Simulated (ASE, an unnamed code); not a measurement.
# Molecular dynamics of H6C5N3ClO (Pnma) (128 atoms), part 3 of 3

Wanted: a short trajectory of H6C5N3ClO (Pnma) (128 atoms) with its pair distributions.

unnamed code; Kohn-Sham DFT, PBE+D3(BJ), PAW (set soft_2), plane waves.

The cell: 48 H, 40 C, 24 N, 8 Cl and 8 O. The Brillouin zone is sampled at Γ only, in a cell whose shortest periodic width is 8 Å.

So far. Step 3 (Dynamics started at 600 K): Over the second half of 181 fs the temperature averages 402 K with swings of 30 K r.m.s. The conserved energy stays within 0.20 meV/atom, peak to peak. From first frame to last H has the largest mean square displacement, 1.9 Å² at the end; the farthest move is 2.27 Å. The mean temperature of 402 K lies well off the 600 K of the input, so the thermostat hasn't yet brought the run to equilibrium. The run spans 0.18 ps, too short for its means to be equilibrium values.

## (5) Single point at the last frame

The last frame is solved again with fuller output, to read the electronic structure of a thermally displaced geometry.

The input, input.yaml:

```yaml
crystal:
  lattice:
    - [7.6358, 0.0, 0.0]
    - [0.0, 13.1342, 0.0]
    - [0.0, 0.0, 13.746]
  atoms:
    - { symbol: H, position: [0.37908, 0.16246, 0.70831] }
    - { symbol: H, position: [0.16746, 0.31429, 0.23004] }
    - { symbol: H, position: [0.62539, 0.37645, 0.3118] }
    - { symbol: H, position: [0.8838, 0.07195, 0.80488] }
    - { symbol: H, position: [0.56454, 0.08384, 0.75259] }
    - { symbol: H, position: [0.01818, 0.40547, 0.23674] }
    - { symbol: H, position: [0.52555, 0.2771, 0.252] }
    - { symbol: H, position: [0.96649, 0.19715, 0.81797] }
    - { symbol: H, position: [0.45741, 0.41064, 0.23433] }
    - { symbol: H, position: [0.0674, 0.10558, 0.73867] }
    - { symbol: H, position: [0.55406, 0.21668, 0.78441] }
    - { symbol: H, position: [0.96006, 0.28965, 0.29767] }
    - { symbol: H, position: [0.90811, 0.20356, 0.07951] }
    - { symbol: H, position: [0.60099, 0.34341, 0.4964] }
    - { symbol: H, position: [0.13337, 0.32928, 0.01961] }
    - { symbol: H, position: [0.40397, 0.18256, 0.50417] }
    - { symbol: H, position: [0.91874, 0.07958, 0.01448] }
    - { symbol: H, position: [0.61426, 0.46548, 0.52324] }
    - { symbol: H, position: [0.17103, 0.32611, 0.88597] }
    - { symbol: H, position: [0.35125, 0.13526, 0.38626] }
    - { symbol: H, position: [0.16098, 0.44289, 0.95229] }
    - { symbol: H, position: [0.38832, 0.04778, 0.47191] }
    - { symbol: H, position: [0.88135, 0.0825, 0.14154] }
    - { symbol: H, position: [0.64372, 0.38367, 0.62407] }
    - { symbol: C, position: [0.38248, 0.10453, 0.09077] }
    - { symbol: C, position: [0.12486, 0.3742, 0.60472] }
    - { symbol: C, position: [0.68163, 0.38335, 0.92218] }
    - { symbol: C, position: [0.85868, 0.1168, 0.44175] }
    - { symbol: C, position: [0.43437, 0.12238, 0.9344] }
    - { symbol: C, position: [0.09638, 0.38882, 0.4426] }
    - { symbol: C, position: [0.62536, 0.37911, 0.08017] }
    - { symbol: C, position: [0.90855, 0.14824, 0.5973] }
    [... 90 atom lines left out ...]
    - { symbol: Cl, position: [0.71666, 0.90434, 0.79873] }
    - { symbol: Cl, position: [0.74387, 0.61131, 0.29595] }
    - { symbol: O, position: [0.2762, 0.6071, 0.85272] }
    - { symbol: O, position: [0.16671, 0.86057, 0.30851] }
    - { symbol: O, position: [0.64629, 0.86008, 0.13919] }
    - { symbol: O, position: [0.80711, 0.65958, 0.64948] }
kpoints:
  mp_grid: { grid: [1, 1, 1] }
hamiltonian:
  xc: pbe
  dispersion: d3bj
scf:
  occupations: { method: fixed }
output:
  forces: true
  stress: true
  populations: true
  dos:
    method: { smearing: { sigma: 0.1 } }
    de: 0.1
    projected: { site_lists: { C: [C], Cl: [Cl], H: [H], "N": ["N"], O: [O] } }
  eigenvalues: true
  write_density: true
  write_potential: true
  volumetric_format: npy
```

Command:

```sh
dft run input.yaml --threads 4 --pin off --max-ram 8192MiB --backend cpu --events-out ev --progress --plain --runs-dir out
```

Numbers of over 12 decimals in the logs are rounded to 6 here.

Log:

```text
[...]
Crystal: 128 atoms, lattice volume = 1378.588 Å³
Basis set: ecut = 420 eV, 26943 PW (Γ), exchange–correlation on 108×180×192 points (8 copies of the dense FFT grid, shifted against one another)
Bands: 344, of which v1, the nominal top of the filled ones, is band 216 counted from 1 (215 counted from 0)
Symmetry: 1 space group operations
[...]
k-points: 1
[...]
SCF iter   1: F=—  HF=-33194.146470 eV  |F-HF|=—  |Δ(HF+E_count)|=         —  Δρ=6.24e-3  dr2=5.77e-1  ethr=1.77e-3  ⟨swp⟩=5.0  Hψ=1234  notcnv=0  defer=125
[...]
SCF iter  10: F=-33194.010374 eV  HF=-33194.010374 eV  |F-HF|=8.57e-9  |Δ(HF+E_count)|=   1.12e-7  Δρ=1.35e-6  dr2=2.42e-8  ethr=2.31e-11  ⟨swp⟩=23.0  Hψ=3287  notcnv=0
SCF 1 converged in 10 iterations: F = -33194.010374 eV  dr2 = 2.42e-8
[...]
SCF converged after 10 iterations
Free energy (F): -33194.010374 eV
[...]
Internal energy: -33194.010374 eV  (E = F + TS)
E sigma→0 (E₀):  -33194.010374 eV
Fermi energy:    0.635949 eV
[...]
--- Forces (eV/Å), atoms counted from 1 ---
  atom   1  H      0.35239256    -0.35502492     0.05660448
  atom   2  H      0.04242693    -0.93298768    -0.18465926
  atom   3  H      0.94557830     0.44868635     1.52162052
  atom   4  H     -0.24812391    -0.58530905     0.68937919
  atom   5  H     -0.44539360    -0.23408815     0.04998904
  atom   6  H     -0.60579619     0.91778335     0.34352983
  atom   7  H     -0.45626258    -0.34142201    -0.33493258
  atom   8  H     -0.06498407    -0.01872871    -0.58380213
  atom   9  H     -0.79163342    -0.24219101     0.29026380
  atom  10  H      2.85554109    -0.87074980    -0.41923689
  atom  11  H     -0.94915805    -1.39505017    -0.60591967
  atom  12  H      0.29903867    -0.08872442     0.04210113
  atom  13  H     -0.43961581    -0.91135038    -0.46587266
  atom  14  H     -1.00513991    -1.46309508    -0.35133913
[...]
atom 127  O     -1.04270202     0.23166033     1.68705527
  atom 128  O     -1.01023162    -1.25815181    -3.16807544
  max |Σ_I F_I| component: 8.54e-5 eV/Å
--- Stress (GPa, compression-positive) ---
        0.986019      -0.053371       0.132216
       -0.053371       0.696179      -0.063353
        0.132215      -0.063353       2.765282
  P = ⅓ Tr σ = 1.4825 GPa (14.825 kbar)
--- Band table (eV) ---
[...]
--- Löwdin populations: 128 sites ---
  site symbol       q [e]
     0      H      0.7847
     1      H      0.7790
     2      H      0.7696
[...]
127      O      6.2733
  spilling = 0.012830 (of n_electrons = 432.000000)
```

Run time: 20 s. Hardware: 4 threads of Arm Neoverse V2, shared host; peak memory 1.7 GiB.

Read from the output:

* free energy: -33194.0104 eV
* free energy per atom: -259.3282 eV/atom
* SCF cycles: 10
* pressure: 1.482 GPa
* r.m.s. force component: 1.096 eV/Å
* longest force: 4.857 eV/Å
* Fermi energy: 0.6359 eV
* gap (highest filled to lowest empty level): 3.433 eV
* spilling of the projection: 0.01283

Length of the force by element:

| element | coordination | atoms | mean length of the force (eV/Å) | spread | least | most |
| --- | --- | --- | --- | --- | --- | --- |
| C | all | 40 | 2.22 | 0.815 | 1.01 | 4.86 |
| Cl | all | 8 | 0.823 | 0.589 | 0.184 | 2.02 |
| H | all | 48 | 1.11 | 0.612 | 0.300 | 3.01 |
| N | all | 24 | 1.88 | 0.883 | 0.609 | 3.65 |
| O | all | 8 | 2.30 | 0.795 | 1.05 | 3.56 |

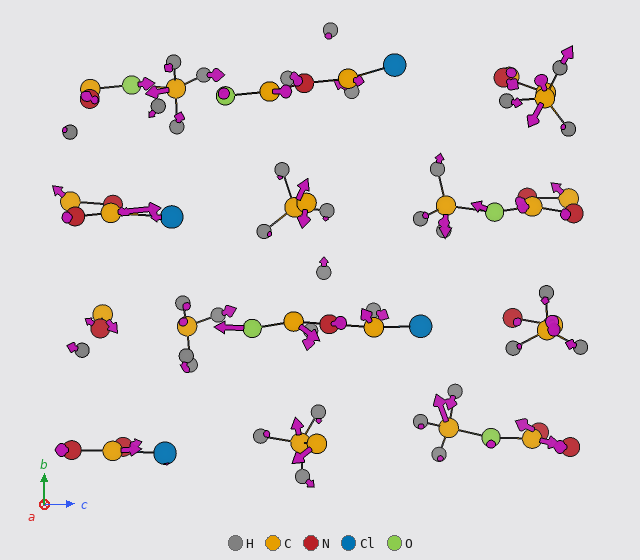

Forces as arrows; the longest in the cell is 4.86 eV/Å. Drawn is a slice 4 Å thick, seen along the normal of the bc plane. Bonds to atoms that aren't drawn are left out.

Löwdin charges by element (they lack the spilled electrons, 0.043 e an atom on average):

| element | coordination | atoms | mean charge (e) | spread | least | most |
| --- | --- | --- | --- | --- | --- | --- |
| C | all | 40 | 0.0879 | 0.361 | -0.475 | 0.501 |
| Cl | all | 8 | 0.0569 | 0.0384 | -0.0071 | 0.109 |
| H | all | 48 | 0.213 | 0.0141 | 0.170 | 0.249 |
| N | all | 24 | -0.287 | 0.0222 | -0.328 | -0.229 |
| O | all | 8 | -0.22 | 0.0253 | -0.273 | -0.187 |

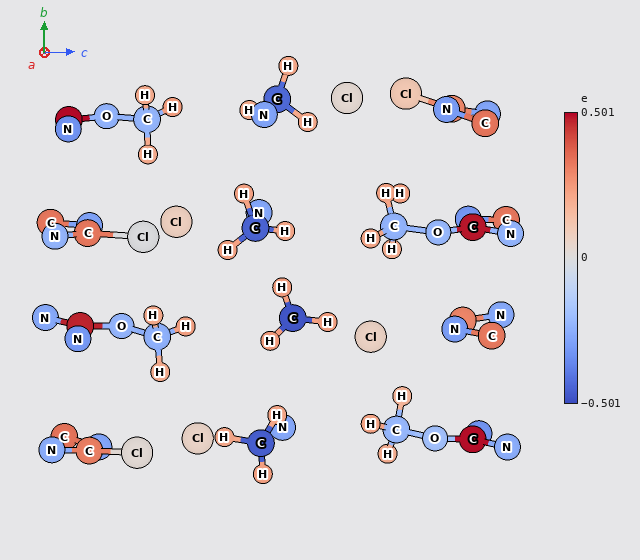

Atoms coloured by Löwdin charge. Drawn is a slice 4 Å thick, seen along the normal of the bc plane. Bonds to atoms that aren't drawn are left out.

Density of states as counts of states in windows of 1 eV (from the Fermi level), total and the larger projections:

| from (eV) | to (eV) | total | C p | N p | Cl p | H s | O p |
| --- | --- | --- | --- | --- | --- | --- | --- |
| -10 | -9 | 30.7 | 5.7 | 8.6 | 0.9 | 3.6 | 0.6 |
| -9 | -8 | 15.1 | 6.6 | 6.5 | 0.2 | 0.4 | 0.4 |
| -8 | -7 | 17.5 | 6.4 | 2.2 | 0.6 | 2.0 | 3.8 |
| -7 | -6 | 13.2 | 6.0 | 2.7 | 0.3 | 0.8 | 2.8 |
| -6 | -5 | 37.3 | 16.8 | 5.2 | 4.8 | 3.8 | 4.6 |
| -5 | -4 | 36.8 | 19.1 | 4.6 | 2.3 | 5.9 | 3.5 |
| -4 | -3 | 50.9 | 19.6 | 10.8 | 4.4 | 7.9 | 2.4 |
| -3 | -2 | 33.0 | 10.1 | 6.5 | 2.8 | 5.3 | 6.4 |
| -2 | -1 | 37.8 | 3.6 | 8.8 | 20.9 | 1.3 | 2.5 |
| -1 | 0 | 44.4 | 2.3 | 29.2 | 2.8 | 1.0 | 4.9 |
| 0 | 1 | 2.0 | 0.1 | 1.6 | 0.1 | 0.0 | 0.0 |
| 1 | 3 | 0.0 | 0.0 | 0.0 | 0.0 | 0.0 | 0.0 |
| 3 | 4 | 20.0 | 10.7 | 6.4 | 0.5 | 0.8 | 0.7 |
| 4 | 5 | 12.0 | 6.4 | 3.7 | 0.3 | 0.3 | 0.7 |

With fixed occupations the program's Fermi level is the highest filled level; weight inside the gap is the broadening of levels at its edges.

Between -23 and -10 eV lie 113 more states.

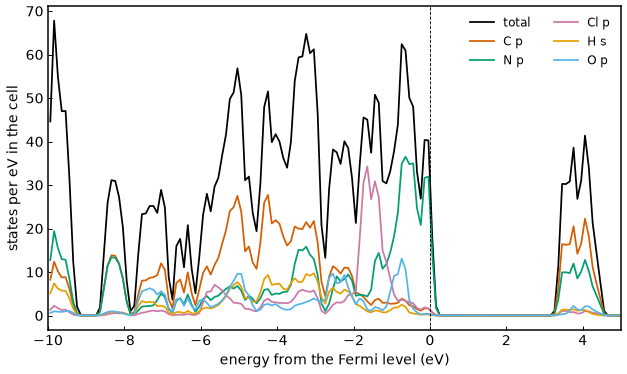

Total and projected density of states, with the broadening of the input.

The levels nearest the highest filled one (over half full), pooled over k-points and spins:

| level less the highest filled one (eV) | occupation |
| --- | --- |
| -0.192 | 2 |
| -0.150 | 2 |
| -0.112 | 2 |
| -0.0658 | 2 |
| -0.0096 | 2 |
| 0 | 2 |
| 3.43 | 0 |
| 3.48 | 0 |
| 3.52 | 0 |
| 3.59 | 0 |
| 3.70 | 0 |
| 3.73 | 0 |

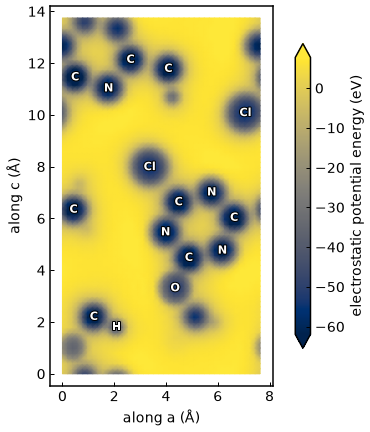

Electrostatic potential energy in the ac plane at fractional y = 0.117, with atoms of H and C and N and Cl and O within 0.2 Å of it. With pseudopotentials it is smooth inside the atoms' cores, unlike the true potential. The map starts off the cell's origin, so that atoms lie inside it.

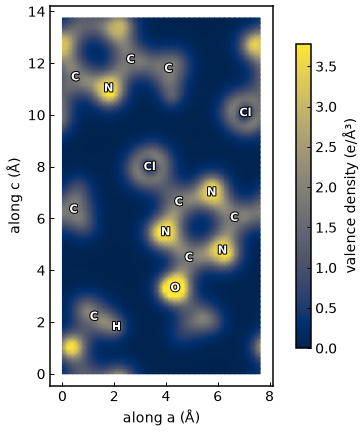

Valence density in the ac plane at fractional y = 0.117, with atoms of H and C and N and Cl and O within 0.2 Å of it. It is the smooth field of the valence electrons, not physical close to the nuclei. The map starts off the cell's origin, so that atoms lie inside it.

Mean Löwdin charges: C +0.09, Cl +0.06, H +0.21, N -0.29, O -0.22 e (they miss 1.3 % of the electrons, so they add up to more than the cell's charge). Charges this small depend on the projection, at times even in sign. The largest share in the top eV of filled states is N p (67 % of the projected weight), and in the lowest eV of empty states C p (55 % of the projected weight).

Local excerpt of 13 atoms (numbers count through the whole input) about C89, which bears the longest force; x, y, z are measured from there.

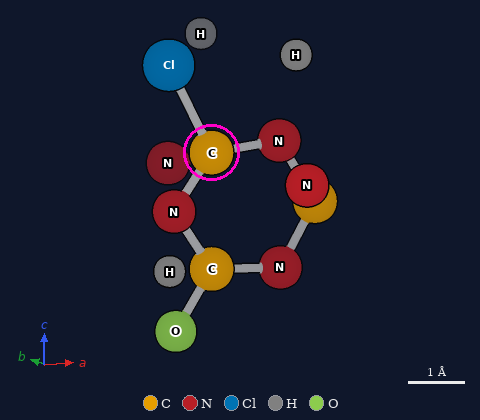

The atoms of the table, within 3.3 Å (arrows a, b, c point along x, y, z); some may hide others; the central atom is ringed.

| atom | x | y | z | distance (Å) | Löwdin charge (e) | Fx | Fy | Fz (eV/Å) |
| --- | --- | --- | --- | --- | --- | --- | --- | --- |
| C89 | 0.00 | 0.00 | 0.00 | 0.00 | 0.33 | 1.58 | 0.27 | 4.59 |
| N113 | -0.72 | -0.03 | -1.03 | 1.26 | -0.23 | -1.21 | 0.00 | -1.01 |
| N109 | 1.33 | 0.11 | 0.15 | 1.34 | -0.28 | -0.37 | -0.66 | 1.03 |
| Cl121 | -0.83 | -0.05 | 1.62 | 1.82 | -0.01 | 0.15 | -0.04 | -1.23 |
| C93 | 0.04 | 0.11 | -2.12 | 2.12 | 0.48 | 1.52 | -0.20 | -1.02 |
| C97 | 2.02 | 0.15 | -0.98 | 2.25 | 0.33 | 0.34 | 1.08 | -1.22 |
| N117 | 1.40 | 0.23 | -2.16 | 2.58 | -0.31 | -1.07 | -0.33 | -0.83 |
| H71 | 0.62 | 2.31 | 1.86 | 3.03 | 0.20 | 0.74 | 1.01 | 0.36 |
| N119 | 0.27 | 3.13 | -0.56 | 3.19 | -0.33 | -0.75 | -0.01 | 0.31 |
| H21 | -1.55 | -2.14 | -1.84 | 3.22 | 0.22 | 0.38 | -0.77 | -0.09 |
| O125 | -0.67 | 0.02 | -3.21 | 3.28 | -0.22 | 0.31 | 0.64 | -1.72 |
| N55 | 0.68 | -3.25 | -0.24 | 3.33 | -0.31 | 0.23 | 0.57 | -0.89 |
| H9 | 0.71 | -2.56 | 2.03 | 3.35 | 0.20 | -0.79 | -0.24 | 0.29 |

## (6) Summary of results

| Item | Value |
| --- | --- |
| mean temperature, second half | 402.4 K |
| temperature swing, second half | 29.83 K |
| slope of the conserved energy against time, by least squares | 0.2532 meV/atom/ps |
| free energy per atom | -259.3282 eV/atom |
| density | 1.538 g/cm³ |
| pressure | 1.482 GPa |
| r.m.s. force component | 1.096 eV/Å |
| gap (highest filled to lowest empty level) | 3.433 eV |
| wall time of the 3 DFT runs | 33 min |

Over the second half of 181 fs the temperature averages 402 K with swings of 30 K r.m.s. The conserved energy stays within 0.20 meV/atom, peak to peak. The mean temperature of 402 K lies well off the 600 K of the input, so the thermostat hasn't yet brought the run to equilibrium. The run spans 0.18 ps, too short for its means to be equilibrium values. The highest filled and lowest empty levels differ by 3.43 eV at Γ alone; the mesh holds the band edges only if they fold onto it, so the gap at this level can be narrower or closed, while semilocal functionals tend to narrow gaps against experiment.

Caveats: The pressure of a single frame lacks the kinetic term, about 0.52 GPa here.

[Logs are printed without paths, hosts, clocks, repeated set-up lines and the standing remarks that a program may print on its own settings, such as how far it seeks lower states.]

[Hosts, paths, dates, database ids (printed as entryN), source tags and the programs' standing remarks are cut or masked in the printed files.]
